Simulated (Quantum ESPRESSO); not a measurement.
# Band structure of HfO₂

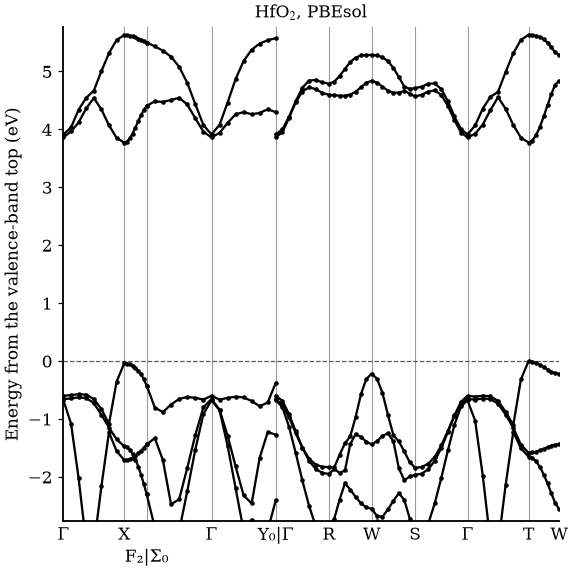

HfO₂, orthorhombic, space group Immm (No. 71), a = 3.503 Å, b = 3.591 Å and c = 5.035 Å. The plot shows bands computed with PBEsol in Quantum ESPRESSO (a plane-wave cutoff of 612 eV and 6 × 6 × 6 k-points). Dots are the computed points. Zero is the top of the valence band.

On the lines shown, the highest filled state is at T, the lowest empty one at X. The gap is 3.77 eV, only 2 meV less than the smallest vertical one. Another minimum, at T, lies only 2 meV higher. Gaps from PBEsol tend to fall short of measured ones, often by a third or more. The run leaves out spin–orbit coupling, which for Hf splits and shifts bands noticeably. This is not the usual form of HfO₂, which has the space group P2₁/c.

Measured cost: 5.1 s on 4 MPI ranks of Arm Neoverse V1, shared host (Quantum ESPRESSO's pw.x, bands at fixed density, PBEsol, HfO2, 3 atoms, cutoff 45 Ry). The earlier runs whose files it reads are not counted.

[This study's Quantum ESPRESSO runs used version 7.5.]
